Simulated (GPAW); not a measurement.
# GaP: what the settings do to the optical spectrum

Settings are changed, step by step, from a base run on GaP.

Calculated with GPAW 26.7.0; DFT, PBE, plane-wave PAW (GPAW data sets), scalar-relativistic, RPA, optical limit.

### 1. The starting structure

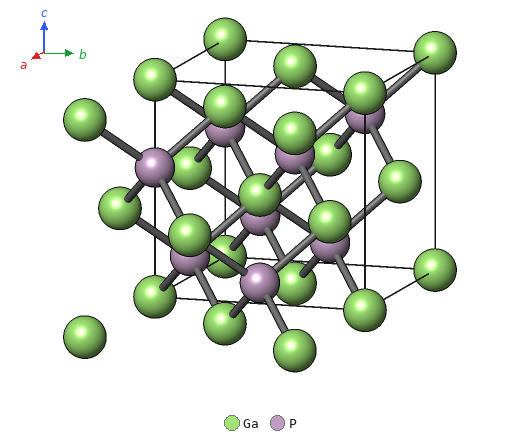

Start, viewed slightly off an axis; gallium green, phosphorus pink. 2×1×1 cells are drawn. This picture shows the conventional cell, with its axes. Bonds to atoms that aren't drawn are left out. Some periodic images of atoms are drawn too.

Coordinates:

```cif
data_structure
_symmetry_space_group_name_H-M 'F-43m'
_symmetry_Int_Tables_number 216
_cell_length_a 5.4505
_cell_length_b 5.4505
_cell_length_c 5.4505
_cell_angle_alpha 90.000
_cell_angle_beta 90.000
_cell_angle_gamma 90.000
_cell_volume 161.92
loop_
_atom_site_label
_atom_site_type_symbol
_atom_site_symmetry_multiplicity
_atom_site_Wyckoff_symbol
_atom_site_fract_x
_atom_site_fract_y
_atom_site_fract_z
_atom_site_occupancy
Ga1 Ga 4 a 0.00000 0.00000 0.00000 1
P1 P 4 c 0.25000 0.25000 0.25000 1
```

### 2. Ground state

The self-consistent density comes first; it also tells whether there is a gap, which decides the occupations and the need for a Drude term.

This step: DFT, PBE, plane-wave PAW (GPAW data sets), scalar-relativistic, ground state (GPAW 26.7.0).

Input file gs.py:

```python
from ase import Atoms
from ase.dft.bandgap import bandgap
from gpaw import GPAW, PW, FermiDirac

atoms = Atoms(['Ga', 'P'],
              cell=[[0.000000000000, 2.725250000000, 2.725250000000],
                    [2.725250000000, 0.000000000000, 2.725250000000],
                    [2.725250000000, 2.725250000000, 0.000000000000]],
              scaled_positions=[[0.000000000000, 0.000000000000, 0.000000000000],
                                [0.750000000000, 0.750000000000, 0.750000000000]],
              pbc=[True, True, True])
atoms.calc = GPAW(mode=PW(500), xc='PBE', kpts={'size': (7, 7, 7), 'gamma': True},
                  occupations=FermiDirac(0.05), maxiter=150, txt='gs.txt')
print('energy (eV)', atoms.get_potential_energy())
print('Fermi level (eV)', atoms.calc.get_fermi_level())
print('valence electrons', atoms.calc.get_number_of_electrons())
print('gap (eV)', bandgap(atoms.calc, output=None)[0])
print('direct gap (eV)', bandgap(atoms.calc, direct=True, output=None)[0])
atoms.calc.write('gs.gpw')
```

On the command line:

```
$ OMP_NUM_THREADS=1 python gs.py
```

Numbers of over 12 decimals in the logs are rounded to 6 here.

Output:

```text
__  _  _
 | _ |_)|_||  |
 |__||  | ||/\| - 26.7.0

Versions:
  Python: 3.12.14
  ASE:    3.29.0
  Numpy:  2.5.5
  Scipy:  1.18.1
  Libxc:  7.0.0

Input parameters:
  mode=PW(ecut=500.0),
  kpts=MonkhorstPack(size=(7, 7, 7), gamma=True),
  maxiter=150,
  occupations=Occupations(name='fermi-dirac', width=0.05, fixmagmom=False),
  xc=XC(name='PBE')

Diagonalizing LCAO Hamiltonian
Converting LCAO to pw mode

[...]
|          6 |         8.886 |     0.000 |
|          7 |         8.886 |     0.000 |

Gap: 1.613 eV
Transition (v -> c):
  (s=0, k=0, n=3, [0.00, 0.00, 0.00]) -> (s=0, k=16, n=4, [0.43, 0.43, 0.00])
Direct/indirect transitions are different
Direct gap: 1.894 eV
Transition at: (s=0, k=0, n=3, [0.00, 0.00, 0.00])

--- standard output ---
energy (eV) -9.033053
Fermi level (eV) 5.742265
valence electrons 8.0
gap (eV) 1.613326
direct gap (eV) 1.894437
[key lines of the parts left out:]
Converged in 8 steps
Free energy:      -9.033053
dipole moment: (-10.816895, -10.816895, -10.816895)  # |e|*Ang
```

Elapsed: 2.7 s, on 1 thread of Arm Neoverse V2, shared host; peak memory 0.13 GiB.

Read-outs, printed or worked out from the files:

```
energy                 : -9.033 eV
Fermi energy           : 5.742 eV
gap on the k-mesh      : 1.613 eV
direct gap on the mesh : 1.894 eV
electrons              : 8
```

There is a gap, 1.61 eV on this mesh (points off the mesh can give less), so no carriers' term is needed.

### 3. Bands for the response

The response needs many more empty bands than the density does.

This step: DFT, PBE, plane-wave PAW (GPAW data sets), scalar-relativistic, bands at fixed density (GPAW 26.7.0).

Input file nscf.py:

```python
from ase.dft.bandgap import bandgap
from gpaw import GPAW, FermiDirac

calc = GPAW('gs.gpw').fixed_density(kpts={'size': (11, 11, 11), 'gamma': True}, nbands=32, convergence={'bands': 26},
                                    occupations=FermiDirac(0.001), txt='nscf.txt')
print('gap (eV)', bandgap(calc, output=None)[0])
print('direct gap (eV)', bandgap(calc, direct=True, output=None)[0])
print('top band over the Fermi level (eV)', min(calc.get_eigenvalues(kpt=k)[25] for k in range(len(calc.get_ibz_k_points()))) - calc.get_fermi_level())
calc.write('full.gpw', mode='all')
```

On the command line:

```
$ OMP_NUM_THREADS=1 python nscf.py
```

Output:

```text
Diagonalizing LCAO Hamiltonian
Converting LCAO to pw mode
convergence criteria:
- Maximum integral of absolute [eigenst]ate change: 4e-08 eV^2 / valence electron
maximum number of iterations: 150

SCF iterations
|iter     |      energy | eigst |  dens |
|iter:   1||             | +3.43 |       |
|iter:   2||             | +1.60 |       |
|iter:   3||             | -0.69 |       |
|iter:   4||             | -2.22 |       |
|iter:   5||             | -3.93 |       |
|iter:   6||             | -5.31 |       |
|iter:   7||             | -6.79 |       |
|iter:   8||             | -7.59c|       |
SCF steps: 8
  __  _  _
 | _ |_)|_||  |
 |__||  | ||/\| - 26.7.0

Versions:
  Python: 3.12.14
  ASE:    3.29.0
  Numpy:  2.5.5
  Scipy:  1.18.1
  Libxc:  7.0.0

Input parameters:
  mode=PW(ecut=500.0),
  convergence={'bands': 26},
  gpts=array([20, 20, 20]),
  kpts=MonkhorstPack(size=(11, 11, 11), gamma=True),
  maxiter=150,
  nbands=32,
  occupations=Occupations(name='fermi-dirac', width=0.001, fixmagmom=False),
  parallel={},
  xc=XC(name='PBE')

--- standard output ---
gap (eV) 1.625680
direct gap (eV) 1.894437
top band over the Fermi level (eV) 27.907888
```

Elapsed: 18 s, on 1 thread; peak memory 0.17 GiB.

Read-outs, printed or worked out from the files:

| Property | Result |
| --- | --- |
| gap on the k-mesh | 1.626 eV |

### 4. Dielectric function, RPA

Local fields let the induced charge screen the field inside the cell, which as a rule lowers ε, most along directions where the density is uneven.

This step: DFT, PBE, plane-wave PAW (GPAW data sets), scalar-relativistic, RPA, optical limit (GPAW 26.7.0).

Input file df.py:

```python
from gpaw.response.df import DielectricFunction

df = DielectricFunction('full.gpw', frequencies={'type': 'nonlinear', 'domega0': 0.03, 'omega2': 8},
                        ecut=60,
                        eta=0.2,
                        nbands=26,
                        txt='df.txt')
for direction in ['x']:
    df.get_dielectric_function(xc='RPA', direction=direction, filename=f'df_{direction}.csv')
```

On the command line:

```
$ OMP_NUM_THREADS=1 python df.py
```

Output:

```text
Using integrator: PointIntegrator
NonLinearFrequencyDescriptor(from 0.000 to 44.848 eV, 451 points)
Nonperiodic BCs:  [False False False]
Using integrator: PointIntegrator
NonLinearFrequencyDescriptor(from 0.000 to 44.848 eV, 451 points)
Nonperiodic BCs:  [False False False]

Calculating chi0 body with:
    Ground state adapter containing:
    Number of spins: 1
    Number of kpoints: 1331
    Number of irreducible kpoints: 56
    Number of completely occupied states: 4
    Number of partially occupied states: 4

    Linear response parametrization:
    q_c: [0.0, 0.0, 0.0]
[...]
Calculating chi0 optical extensions with:
    Ground state adapter containing:
    Number of spins: 1
    Number of kpoints: 1331
    Number of irreducible kpoints: 56
    Number of completely occupied states: 4
    Number of partially occupied states: 4

    Linear response parametrization:
    Number of frequency points: 451
    Planewave cutoff: 60.0
    Number of bands: 26
    Number of planewaves: 51
    Broadening (eta): 0.2
Integrating chi0 head and wings.

Symmetries of q_c:
    Direct symmetries (Uq -> q): 24
    Indirect symmetries (TUq -> q): 24
In total 48 allowed symmetries.

56 groups of equivalent kpoints. 95.792637% reduction.

Integral kind: spectral function wings
```

Run time: 3.3 s. Hardware: 1 thread; peak memory 0.25 GiB.

Read-outs, printed or worked out from the files:

| Quantity | Value |
| --- | --- |
| electronic dielectric constant ε∞, mean over x, y and z (by symmetry where fewer were run) | 9.552 |
| main peak of Im epsilon, first axis | 4.463 eV |
| centre of weight of the strongest loss peak in the window | 17.27 eV |

The Im ε, E ∥ x has structure finer than the step of the table below, so its rows give means over 1 eV, whole bins alone (the curve runs from 0 to 21.9 eV). Peaks (eV: height): 4.5: 22.3, 5.3: 15.2.

Values under the direct gap are tails of Lorentzian lines. The Im ε, E ∥ x by photon energy; means over each step:

| photon energy (eV) | Im ε, E ∥ x |
| --- | --- |
| 1 | 0.279 |
| 2 | 1.60 |
| 3 | 7.70 |
| 4 | 14.4 |
| 5 | 14.1 |
| 6 | 8.49 |
| 7 | 5.00 |
| 8 | 3.06 |
| 9 | 2.12 |
| 10 | 1.71 |
| 11 | 1.23 |
| 12 | 0.882 |
| 13 | 0.638 |
| 14 | 0.491 |
| 15 | 0.413 |
| 16 | 0.338 |
| 17 | 0.296 |
| 18 | 0.311 |
| 19 | 0.199 |
| 20 | 0.168 |
| 21 | 0.135 |

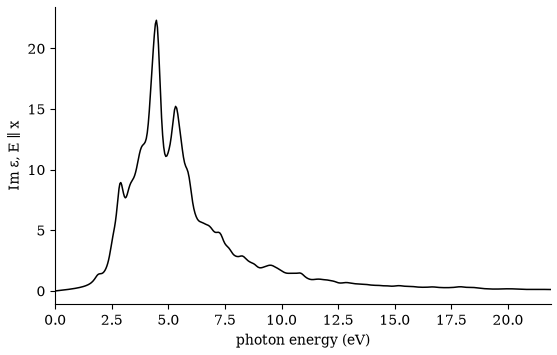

Im ε, E ∥ x against photon energy.

### 5. ALDA kernel

ALDA on top of RPA lets exchange and correlation respond too.

This step: DFT, PBE, plane-wave PAW (GPAW data sets), scalar-relativistic, linear-response TDDFT with the ALDA kernel, optical limit (GPAW 26.7.0).

df.py: that of step 4 with these lines changed.

```diff
@@ -8,2 +8,2 @@
 for direction in ['x']:
-    df.get_dielectric_function(xc='RPA', direction=direction, filename=f'df_{direction}.csv')
+    df.get_dielectric_function(xc='ALDA', direction=direction, filename=f'df_{direction}.csv')
```

On the command line:

```
$ OMP_NUM_THREADS=1 python df.py
```

Output:

```text
Using integrator: PointIntegrator
NonLinearFrequencyDescriptor(from 0.000 to 44.848 eV, 451 points)
Nonperiodic BCs:  [False False False]
Using integrator: PointIntegrator
NonLinearFrequencyDescriptor(from 0.000 to 44.848 eV, 451 points)
Nonperiodic BCs:  [False False False]

Calculating chi0 body with:
    Ground state adapter containing:
    Number of spins: 1
    Number of kpoints: 1331
    Number of irreducible kpoints: 56
    Number of completely occupied states: 4
    Number of partially occupied states: 4

    Linear response parametrization:
    q_c: [0.0, 0.0, 0.0]
[...]
Calculating chi0 optical extensions with:
    Ground state adapter containing:
    Number of spins: 1
    Number of kpoints: 1331
    Number of irreducible kpoints: 56
    Number of completely occupied states: 4
    Number of partially occupied states: 4

    Linear response parametrization:
    Number of frequency points: 451
    Planewave cutoff: 60.0
    Number of bands: 26
    Number of planewaves: 51
    Broadening (eta): 0.2
Integrating chi0 head and wings.

Symmetries of q_c:
    Direct symmetries (Uq -> q): 24
    Indirect symmetries (TUq -> q): 24
In total 48 allowed symmetries.

56 groups of equivalent kpoints. 95.792637% reduction.

Integral kind: spectral function wings
```

The job ended after 4.2 s (1 thread; peak memory 0.47 GiB).

Read-outs, printed or worked out from the files:

- electronic dielectric constant ε∞, mean over x, y and z (by symmetry where fewer were run): 10.15
- main peak of Im epsilon, first axis: 4.433 eV
- centre of weight of the strongest loss peak in the window: 17.43 eV

The Im ε has structure finer than the step of the table below, so its rows give means over 2 eV, whole bins alone (the curve runs from 0 to 21.9 eV). Peaks (eV: height): base run 4.5: 22.3, 5.3: 15.2; ALDA kernel 4.4: 24.3, 5.3: 15.9.

The runs together. The Im ε by photon energy; means over each step:

| photon energy (eV) | base run | ALDA kernel |
| --- | --- | --- |
| 2 | 2.63 | 2.92 |
| 4 | 12.9 | 14.4 |
| 6 | 9.02 | 9.08 |
| 8 | 3.25 | 3.14 |
| 10 | 1.72 | 1.67 |
| 12 | 0.864 | 0.813 |
| 14 | 0.499 | 0.467 |
| 16 | 0.352 | 0.329 |
| 18 | 0.282 | 0.243 |
| 20 | 0.159 | 0.134 |

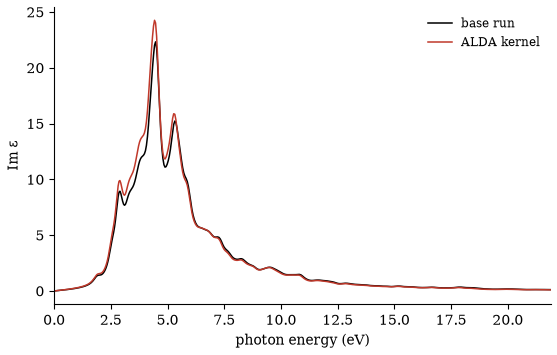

Im ε against photon energy.

ε∞ goes from 9.55 to 10.2, the main peak goes from 4.46 to 4.43 eV and the centre of weight of the strongest loss peak goes from 17.3 to 17.4 eV, at about the same cost with the bands' step included (this step alone took 4.2 s, against 3.3 s).

### 6. Results

```
electronic dielectric constant ε∞, mean over x, y and z (by symmetry where fewer were run) (RPA) : 9.55
main peak of Im epsilon, first axis                                                              : 4.46 eV
centre of weight of the strongest loss peak in the window, first axis                            : 17.3 eV
```

ε∞ moves in “ALDA kernel” (+6 %). On the mesh the gap is 1.63 eV and the least direct gap 1.89 eV, so on this mesh the band edges lie at different points. In the base spectrum excitons and phonon-assisted transitions are missing; PBE gaps are as a rule too small, which pulls the onset down and ε∞ up. The sum runs over mesh points, so small or evenly spaced maxima can still be ripples of the mesh.

[Machine, clock and banner lines and Python warnings are left out of the logs.]

[Logs are printed without paths, hosts, clocks, repeated set-up lines and the standing remarks that a program may print on its own settings, such as how far it seeks lower states.]

[Hosts, paths, dates, database ids (printed as entryN), source tags and the programs' standing remarks are cut or masked in the printed files.]
